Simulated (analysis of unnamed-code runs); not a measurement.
# Formation energy of V_I in KI

An I vacancy (V_I) in KI (Fm3̄m), in a supercell of 54 atoms, by PBEsol in SIESTA. Zero on the horizontal axis is the valence edge.

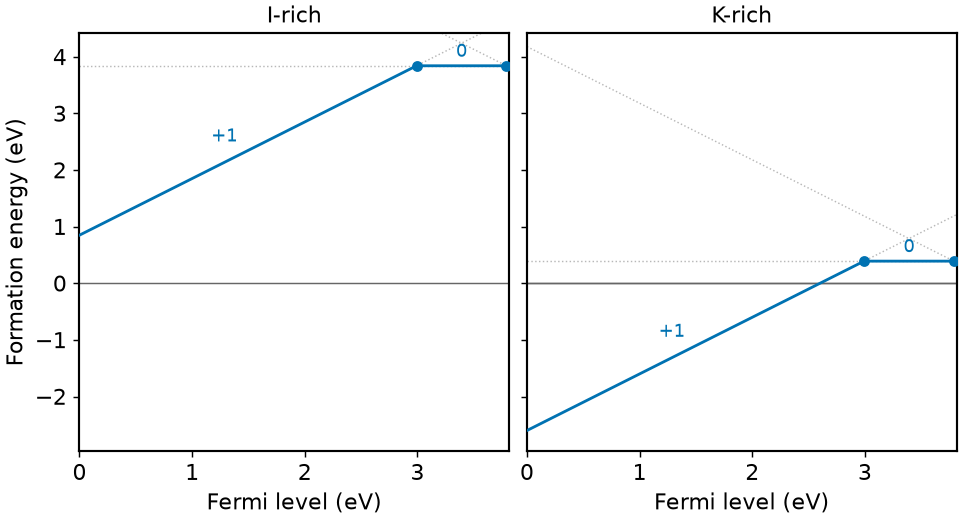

From the valence edge to the conduction edge the lowest charge state goes +1 → 0 → −1. The transition levels are ε(+1/0) = 2.99 eV and ε(0/−1) = 3.79 eV, counted from the valence edge. ε(0/−1) lies so close to a band edge that a cell of 54 atoms can't tell it from a shallow level. Going from I-rich to K-rich conditions lowers all formation energies by 3.45 eV and leaves the transition levels where they are. Dotted lines continue the other charge states. Under K-rich conditions the energy falls below zero for some positions of the Fermi level, where the crystal would take up the defect by itself. Each limit is set by that element alone; where another compound of these elements is stable, the true range is narrower. Charge states from +1 to −1 were run. The corrections for finite cell size reach 0.30 eV. PBEsol gives a gap of 3.81 eV, probably less than the measured one, and it can misplace deep levels by an eV or more.

Unless a measurement is named, the values are calculated.

Measured cost, on 1 thread of Arm Neoverse V2, shared host:

| program | run | level | formula | atoms | charge | cutoff | basis | runs | wall time |
| --- | --- | --- | --- | --- | --- | --- | --- | --- | --- |
| Quantum ESPRESSO's pw.x and pp.x | SCF and post-processing | PBEsol | K27I26 | 53 | +1 | 1006.8 eV | – | 1 | 38 min |
